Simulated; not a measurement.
# How the atoms sit in RbMgF₃

RbMgF₃ in the cubic space group Pm3̄m; a = 4.130 Å. This is the relaxed structure, by PBE.

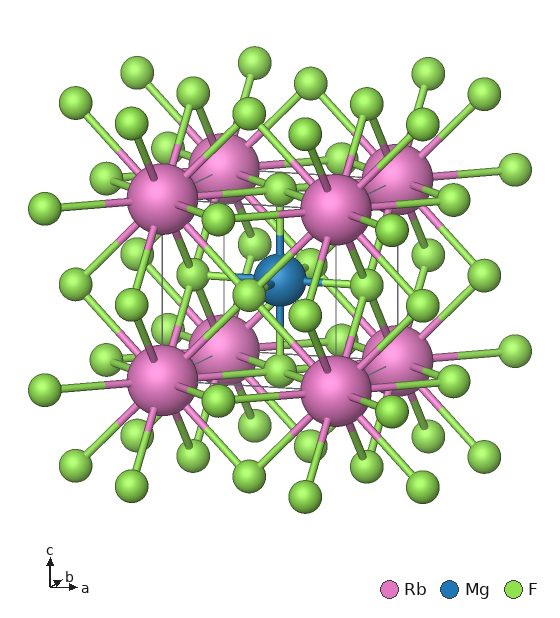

Atoms beyond the cell are drawn where they complete the neighbours of those inside.

**How many F atoms surround each Rb, and how are they arranged?** Twelve F, at the corners of a regular cuboctahedron, 2.92 Å away.

**How many F atoms surround each Mg, and how are they arranged?** Six F, at the corners of a regular octahedron, 2.07 Å away.

The run says nothing on whether this crystal structure is the stable one.

Run time: 8.5 s on 1 thread of Intel Xeon Platinum 8488C (Sapphire Rapids), shared host (cell relaxation, PBE, RbMgF3, 5 atoms, k-mesh 7×7×7, cutoff 420 eV).
